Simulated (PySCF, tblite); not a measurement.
# COS: fragmentation of the cation

What do calculations give for the fragmentation of the cation of COS (`O=C=S`)?

Computed with tblite 0.8.0 and PySCF 2.14.0 and routines of our own; the level stands in each step. Atoms count from 0.

**Experimental background.**

Microwave absorption spectroscopy gives ground-state bond lengths of $116 \pm 2$ pm for O–C and $156 \pm 3$ pm for C–S, quoted from earlier work [4]. These margins are unusually wide for microwave work on so small a molecule.

Laser-induced electron diffraction images the molecule within femtoseconds of ionization. For a cold beam of nearly pure ground-state OCS, a fit of scattering theory to the data gives $115 \pm 3$ pm for O–C and $155 \pm 4$ pm for C–S [4]. Both agree with the microwave values within the uncertainties. Freeing the O–S distance in the fit gives 270 pm, which the source takes as a linear molecule without sign of stretching [4].

Infrared spectroscopy of ices gives band positions for OCS in condensed surroundings. The C–O stretch lies at $2049\ \mathrm{cm^{-1}}$ in solid OCS on compact amorphous solid water at 10 K [2], and near $2040\ \mathrm{cm^{-1}}$ for OCS formed in irradiated CO:H$_2$S ice at 6 and 25 K [3]. In irradiated $^{13}$C$^{18}$O:CS$_2$ ice at 7 K, $^{18}$O$^{13}$CS is clearly identified at $1955\ \mathrm{cm^{-1}}$, whereas the $^{18}$OCS feature at $2009\ \mathrm{cm^{-1}}$ overlaps with C$_3$S$_2$ bands [3]. A band at $860\ \mathrm{cm^{-1}}$, seen when OCS and H atoms are codeposited on the water ice at 10 K, is assigned to the C–S stretch [2]. A harmonic calculation on the free molecule should place the C–O stretch higher, because anharmonicity lowers the fundamental by roughly $30\ \mathrm{cm^{-1}}$ and the ice lowers it further.

Infrared measurements in liquid argon give complexation enthalpies, from which energies for the isolated tetrel-bonded complexes are derived with large computed solvation, thermal and zero-point corrections: $-14.1 \pm 0.9$ kJ/mol with trimethylamine and $-13.6 \pm 1.2$ kJ/mol with dimethyl ether [1]. The difference lies within the uncertainties.

The experimental dipole moment, quoted from earlier work, is 0.715 D, described as pointing from O to S [1].

Sources

[1] "A Combined Experimental/Quantum-Chemical Study of Tetrel, Pnictogen, and Chalcogen Bonds of Linear Triatomic Molecules" (2021, doi:10.3390/molecules26226767)
[2] "Successive H-atom addition to solid OCS on compact amorphous solid water" (2021, arXiv:2109.02296)
[3] "Ice origins of OCS and chemistry of CS2-bearing ice mantles" (2024, arXiv:2410.07736)
[4] "Atomic-resolution imaging of carbonyl sulfide by laser-induced electron diffraction" (2019, arXiv:1905.03541)

This is context; the session makes no direct comparison.

### 1 The starting structure

3 atoms, charge 0, multiplicity 1; geometry from: start built from the parent or by distance geometry.

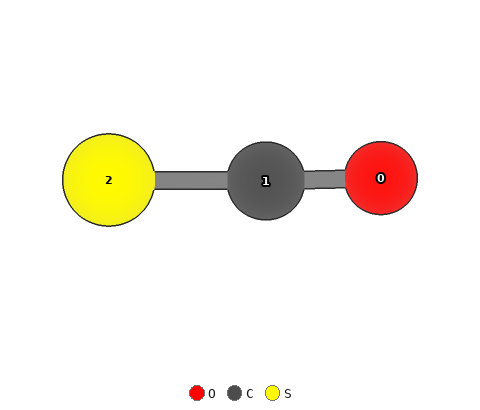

The starting geometry (oxygen red, carbon dark grey, sulfur yellow).

### 2 Relaxing the molecule with GFN2-xTB

The job: settings as JSON, then the geometry in Å.

```
{"job": {"kind": "relax", "xc": "GFN2-xTB", "basis": "xTB"}, "charge": 0, "multiplicity": 1}
O     -1.351300     0.115500    -0.005300
C     -0.140000     0.105500    -0.023000
S      1.514200     0.084300     0.003200
```

On the command line:

```console
$ OMP_NUM_THREADS=1 python redox_run.py task.json out
```

This one command runs all jobs of the session in turn.

Output:

```text
step      E/eV     max force
  0    -256.75186    5.327
  1    -257.13534    5.085
  2    -256.94087    8.704
  3    -257.22883    0.867
  4    -257.23628    0.351
  5    -257.23690    0.066
  6    -257.23697    0.056
  7    -257.23717    0.003
```

Relaxation path: (the energy doesn't fall at every step)

| step | energy from step 0 (eV) | largest force (eV/Å) |
| --- | --- | --- |
| 0 | 0.0000 | 5.3266 |
| 1 | -0.3835 | 5.0854 |
| 2 | -0.1890 | 8.7045 |
| 3 | -0.4770 | 0.8672 |
| 4 | -0.4844 | 0.3513 |
| 5 | -0.4850 | 0.0663 |
| 6 | -0.4851 | 0.0559 |
| 7 | -0.4853 | 0.0030 |

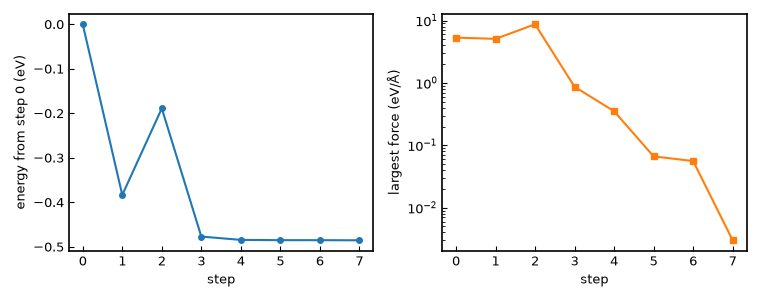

Energy and force, step by step.

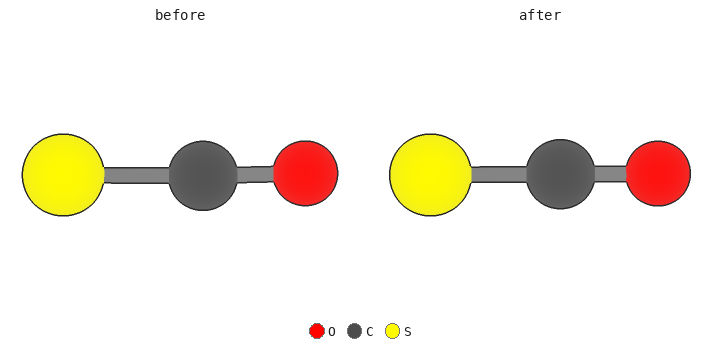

Before and after, at one scale.

Distances of close pairs at the start and the end, largest changes first:

| bond | before (Å) | after (Å) | change (Å) |
| --- | --- | --- | --- |
| C1–S2 | 1.655 | 1.539 | -0.116 |
| O0–C1 | 1.211 | 1.154 | -0.057 |

The end geometry stands in the next job.

### 3 Harmonic vibrations with GFN2-xTB

The job: settings as JSON, then the geometry in Å.

```
{"job": {"kind": "ir", "xc": "GFN2-xTB", "basis": "xTB"}, "charge": 0, "multiplicity": 1}
O     -1.274504     0.115830    -0.012991
C     -0.120506     0.103181    -0.008827
S      1.417972     0.086319    -0.003288
```

Output:

```text
mode    cm-1     km/mol
  1     430.0     22.77
  2     430.0     22.78
  3     952.3      1.08
  4    2197.6    936.61
ZPE 23.985  H(298)-E 34.255  G(298)-E -35.311 kJ/mol  S 233.33 J/(mol K)
```

Which atoms move in the most intense modes:

| cm⁻¹ | km/mol | atoms |
| --- | --- | --- |
| 430 | 22.8 | C1 76 %, O0 19 % |
| 430 | 22.8 | C1 76 %, O0 19 % |
| 952 | 1.1 | O0 45 %, S2 45 % |
| 2198 | 936.6 | C1 70 %, O0 28 % |

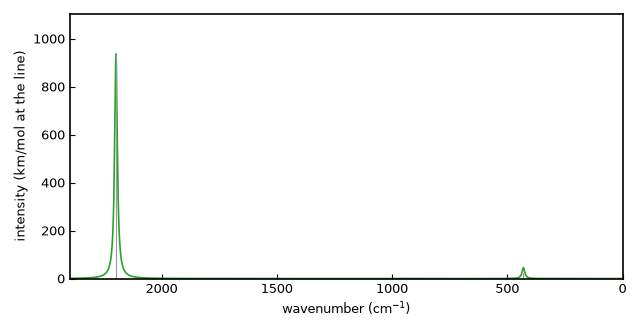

The infrared spectrum from these modes, unscaled. Lines are broadened to a width of 14 cm⁻¹ (Lorentzian).

### 4 Geometry optimisation at PBE0-D3(BJ)/def2-SVP

The job: settings as JSON, then the geometry in Å.

```
{"job": {"xc": "PBE0", "basis": "def2-SVP", "d3": "d3bj", "grid": 1, "kind": "geom"}, "charge": 0, "multiplicity": 1}
O     -1.274504     0.115830    -0.012991
C     -0.120506     0.103181    -0.008827
S      1.417972     0.086319    -0.003288
```

Output:

```text
step   0  E = -511.06716799  max force = 0.026968
step   1  E = -511.06781039  max force = 0.002890
step   2  E = -511.06781391  max force = 0.000105
optimisation converged
```

It took 1.7 s on 1 thread of Arm Neoverse V1, shared host.

Step by step:

| step | energy from step 0 (eV) | largest force component (eV/Å) |
| --- | --- | --- |
| 0 | 0.0000 | 1.3868 |
| 1 | -0.0175 | 0.1486 |
| 2 | -0.0176 | 0.0054 |

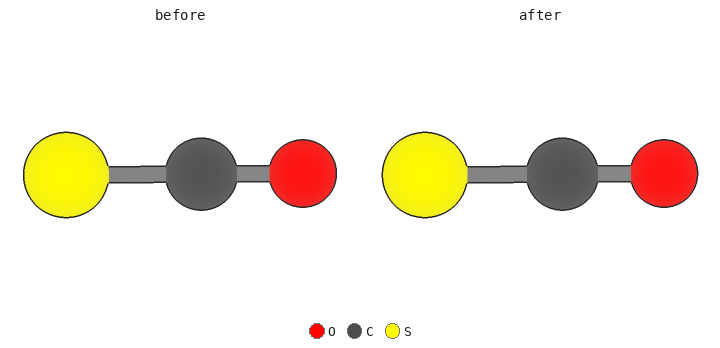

The geometry before (left) and after (right).

Close pairs (by a distance rule), those that changed most:

| bond | before (Å) | after (Å) | change (Å) |
| --- | --- | --- | --- |
| C1–S2 | 1.539 | 1.564 | +0.025 |
| O0–C1 | 1.154 | 1.156 | +0.002 |

The next job starts from the end point, and lists it.

| at the end point | value |
| --- | --- |
| point group (found at 0.08 Å tolerance) | Cinfv |
| rotational constants (GHz, main isotopes) | 6.088, 6.088 |
| dipole moment (D) | 0.54 |

### 5 Harmonic vibrations (COS): PBE0-D3(BJ)/def2-SVP

The job: settings as JSON, then the geometry in Å.

```
{"job": {"xc": "PBE0", "basis": "def2-SVP", "d3": "d3bj", "grid": 2, "kind": "hessian"}, "charge": 0, "multiplicity": 1}
O     -1.285176     0.115596    -0.012499
C     -0.128888     0.103038    -0.008365
S      1.434642     0.086036    -0.002770
```

Output:

```text
coarse grid: 3800 points
cycle   1  E = -510.9323874417  dE =  4.994e-01  |g| = 6.239e-01  |ddm| = 2.261e+00
cycle   2  E = -510.5979369464  dE =  3.345e-01  |g| = 1.467e+00  |ddm| = 1.227e+00
cycle   3  E = -511.0001041919  dE = -4.022e-01  |g| = 1.815e-01  |ddm| = 9.455e-01
cycle   4  E = -511.0087603909  dE = -8.656e-03  |g| = 6.988e-02  |ddm| = 2.623e-01
cycle   5  E = -511.0101482223  dE = -1.388e-03  |g| = 8.157e-03  |ddm| = 7.266e-02
cycle   6  E = -511.0101645304  dE = -1.631e-05  |g| = 1.550e-03  |ddm| = 8.872e-03
cycle   7  E = -511.0101651631  dE = -6.327e-07  |g| = 6.051e-05  |ddm| = 1.719e-03
final grid: 34168 points
cycle   8  E = -511.0678012338  dE =  3.897e-06  |g| = 9.529e-03  |ddm| = 1.779e-02
cycle   9  E = -511.0677581297  dE =  4.310e-05  |g| = 1.776e-02  |ddm| = 1.704e-02
cycle  10  E = -511.0678183117  dE = -6.018e-05  |g| = 1.626e-03  |ddm| = 1.108e-02
cycle  11  E = -511.0678189035  dE = -5.918e-07  |g| = 6.658e-04  |ddm| = 2.191e-03
cycle  12  E = -511.0678190323  dE = -1.288e-07  |g| = 2.305e-05  |ddm| = 6.857e-04
cycle  13  E = -511.0678190324  dE = -1.073e-10  |g| = 4.773e-06  |ddm| = 2.118e-05
cycle  14  E = -511.0678190324  dE = -4.206e-12  |g| = 2.368e-07  |ddm| = 5.346e-06
converged SCF energy = -511.0678190324

mode    cm-1
  1     526.2
  2     526.2
  3     911.6
  4    2198.8
ZPE 24.899  H(298)-E 34.791  G(298)-E -34.196 kJ/mol  S 231.38 J/(mol K)
```

Run time: 5.5 s. Hardware: 1 thread of Arm Neoverse V1, shared host; peak memory 0.56 GiB.

Zero-point energy 24.90 kJ/mol (xTB gave 23.98).

### 6 Geometry optimisation with GFN2-xTB

This step treats COS+ (doublet), labelled `O=C=[S+]` (the label fixes atoms and charge, not where charge and spin sit).

The job: settings as JSON, then the geometry in Å.

```
{"job": {"kind": "relax", "xc": "GFN2-xTB", "basis": "xTB"}, "charge": 1, "multiplicity": 2}
O     -1.268900     0.109500    -0.017800
C     -0.139600     0.111700    -0.031400
S      1.452100     0.078400     0.000400
```

Output:

```text
step      E/eV     max force
  0    -241.52213    0.378
  1    -241.52432    0.215
  2    -241.52427    0.435
  3    -241.52512    0.101
  4    -241.52546    0.090
  5    -241.52587    0.095
  6    -241.52593    0.034
  7    -241.52593    0.002
```

Along the way:

| step | energy from step 0 (eV) | largest force (eV/Å) |
| --- | --- | --- |
| 0 | 0.0000 | 0.3782 |
| 1 | -0.0022 | 0.2150 |
| 2 | -0.0021 | 0.4345 |
| 3 | -0.0030 | 0.1007 |
| 4 | -0.0033 | 0.0904 |
| 5 | -0.0037 | 0.0951 |
| 6 | -0.0038 | 0.0340 |
| 7 | -0.0038 | 0.0020 |

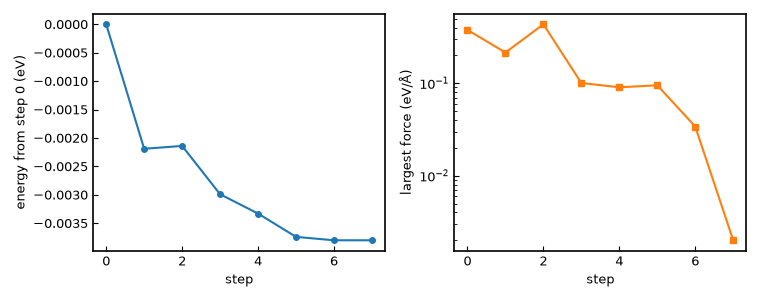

Energy and largest force along the relaxation.

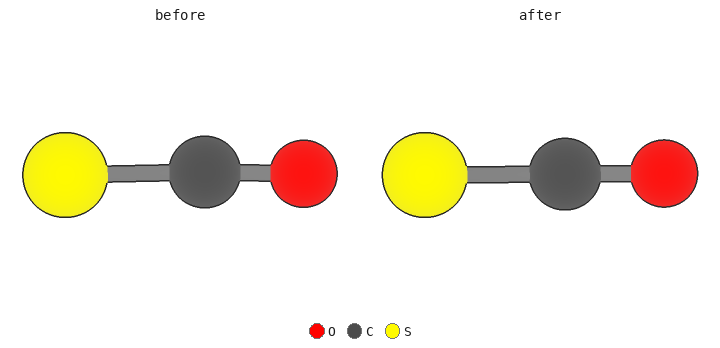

The geometry before (left) and after (right).

Distances of close pairs at the start and the end, largest changes first:

| bond | before (Å) | after (Å) | change (Å) |
| --- | --- | --- | --- |
| C1–S2 | 1.592 | 1.601 | +0.009 |
| O0–C1 | 1.129 | 1.131 | +0.002 |

The next job starts from the end point, and lists it.

### 7 Infrared spectrum with GFN2-xTB

The job: settings as JSON, then the geometry in Å.

```
{"job": {"kind": "ir", "xc": "GFN2-xTB", "basis": "xTB"}, "charge": 1, "multiplicity": 2}
O     -1.273317     0.115389    -0.026019
C     -0.142208     0.101734    -0.017408
S      1.459065     0.082472    -0.005314
```

Output:

```text
mode    cm-1     km/mol
  1     404.0      6.79
  2     404.0      6.80
  3     811.5      0.00
  4    2161.5    687.00
ZPE 22.615  H(298)-E 33.094  G(298)-E -38.609 kJ/mol  S 240.49 J/(mol K)
```

The strongest bands and the atoms that carry them (share of the mass-weighted mode):

| cm⁻¹ | km/mol | atoms |
| --- | --- | --- |
| 404 | 6.8 | C1 76 %, O0 19 % |
| 404 | 6.8 | C1 76 %, O0 19 % |
| 2162 | 687.0 | C1 63 %, O0 36 % |

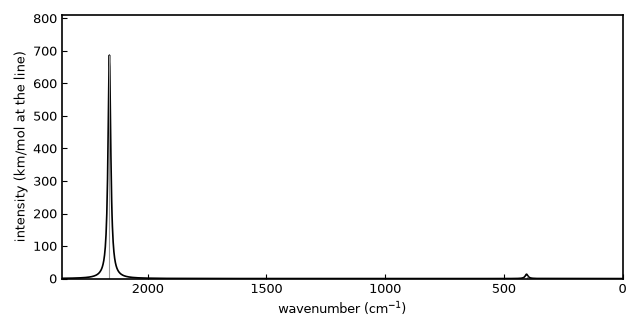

The infrared spectrum from these modes, unscaled. Lines are broadened to a width of 14 cm⁻¹ (Lorentzian).

### 8 Relaxing the molecule at PBE0-D3(BJ)/def2-SVP

This step treats COS+ (doublet), labelled `O=C=[S+]` (the label fixes atoms and charge, not where charge and spin sit).

The job: settings as JSON, then the geometry in Å.

```
{"job": {"xc": "PBE0", "basis": "def2-SVP", "d3": "d3bj", "grid": 1, "kind": "geom"}, "charge": 1, "multiplicity": 2}
O     -1.273317     0.115389    -0.026019
C     -0.142208     0.101734    -0.017408
S      1.459065     0.082472    -0.005314
```

Output:

```text
step   0  E = -510.65398005  max force = 0.020793
step   1  E = -510.65457555  max force = 0.003151
step   2  E = -510.65458315  max force = 0.000178
optimisation converged
```

Wall time 2.4 s (1 thread of Arm Neoverse V1, shared host).

Step by step:

| step | energy from step 0 (eV) | largest force component (eV/Å) |
| --- | --- | --- |
| 0 | 0.0000 | 1.0692 |
| 1 | -0.0162 | 0.1620 |
| 2 | -0.0164 | 0.0092 |

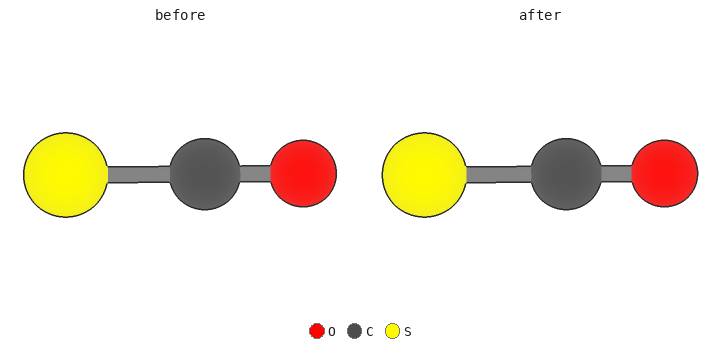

Before and after, at one scale.

Close pairs (by a distance rule), those that changed most:

| bond | before (Å) | after (Å) | change (Å) |
| --- | --- | --- | --- |
| C1–S2 | 1.601 | 1.633 | +0.031 |
| O0–C1 | 1.131 | 1.130 | -0.001 |

The end geometry stands in the next job.

| at the end point | value |
| --- | --- |
| point group (found at 0.08 Å tolerance) | Cinfv |
| rotational constants (GHz, main isotopes) | 5.860, 5.860 |
| ⟨S²⟩ | 0.760 |

### 9 Harmonic vibrations (COS+ (doublet), O=C=[S+]): PBE0-D3(BJ)/def2-SVP

The job: settings as JSON, then the geometry in Å.

```
{"job": {"xc": "PBE0", "basis": "def2-SVP", "d3": "d3bj", "grid": 2, "kind": "hessian"}, "charge": 1, "multiplicity": 2}
O     -1.284203     0.114756    -0.025367
C     -0.154041     0.101115    -0.016893
S      1.478534     0.081416    -0.004646
```

Output:

```text
coarse grid: 3800 points
cycle   1  E = -510.4775882859  dE =  9.153e-01  |g| = 4.928e-01  |ddm| = 1.640e+00
cycle   2  E = -509.8839342282  dE =  5.937e-01  |g| = 1.317e+00  |ddm| = 1.131e+00
cycle   3  E = -510.5913128449  dE = -7.074e-01  |g| = 8.895e-02  |ddm| = 7.983e-01
cycle   4  E = -510.5940006796  dE = -2.688e-03  |g| = 5.646e-02  |ddm| = 1.456e-01
cycle   5  E = -510.5959662479  dE = -1.966e-03  |g| = 1.083e-02  |ddm| = 7.527e-02
cycle   6  E = -510.5960659446  dE = -9.970e-05  |g| = 3.589e-03  |ddm| = 1.576e-02
cycle   7  E = -510.5960924529  dE = -2.651e-05  |g| = 1.221e-03  |ddm| = 8.473e-03
cycle   8  E = -510.5960974886  dE = -5.036e-06  |g| = 5.175e-04  |ddm| = 4.025e-03
final grid: 34168 points
cycle   9  E = -510.6545642167  dE =  5.962e-06  |g| = 7.487e-03  |ddm| = 1.269e-02
cycle  10  E = -510.6544817098  dE =  8.251e-05  |g| = 1.662e-02  |ddm| = 1.362e-02
cycle  11  E = -510.6545849199  dE = -1.032e-04  |g| = 1.394e-03  |ddm| = 9.538e-03
cycle  12  E = -510.6545860885  dE = -1.169e-06  |g| = 3.248e-04  |ddm| = 1.783e-03
cycle  13  E = -510.6545861841  dE = -9.562e-08  |g| = 1.390e-04  |ddm| = 4.109e-04
cycle  14  E = -510.6545862440  dE = -5.993e-08  |g| = 2.830e-05  |ddm| = 5.433e-04
cycle  15  E = -510.6545862459  dE = -1.869e-09  |g| = 8.667e-06  |ddm| = 9.763e-05
cycle  16  E = -510.6545862460  dE = -8.379e-11  |g| = 1.315e-06  |ddm| = 1.968e-05
converged SCF energy = -510.6545862460

mode    cm-1
  1     403.5
  2     457.1
  3     745.7
  4    2206.3
ZPE 22.805  H(298)-E 33.213  G(298)-E -38.407 kJ/mol  S 240.21 J/(mol K)
```

Run time: 9.9 s. Hardware: 1 thread of Arm Neoverse V1, shared host; peak memory 0.59 GiB.

Zero-point energy 22.80 kJ/mol (xTB gave 22.61).

[end of part 1 of 3]
